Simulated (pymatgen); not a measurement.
# CdBr₂: powder lines when the lattice is scaled

CdBr₂ in the trigonal space group R3̄m; a = 4.019 Å and c = 39.682 Å (computed by DFT). Kinematic patterns for X-rays of 0.6752 Å, computed for this cell and for copies with all axes scaled by −1.0 % and +2.0 %.

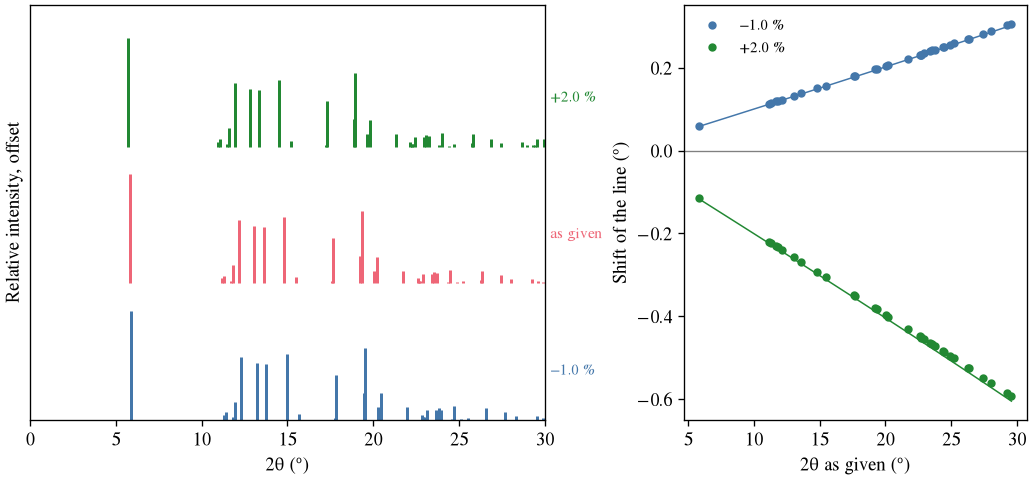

When every axis grows by 2.0 %, (006) at 5.85° moves by −0.12° and (0 0 30) at 29.57° by −0.59°. Differentiating Bragg's law gives Δ(2θ) = −2 tan θ · Δd/d (the curves on the right), so the same strain shifts lines at high angles most. That's why lattice constants are best taken from them. Whether CdBr₂ takes this structure at room conditions isn't tested here.

Wall times of the underlying runs (pymatgen, X-ray powder pattern, CdBr2): 3 runs, 1.6 s each, on 1 thread of Arm Neoverse V1, shared host.
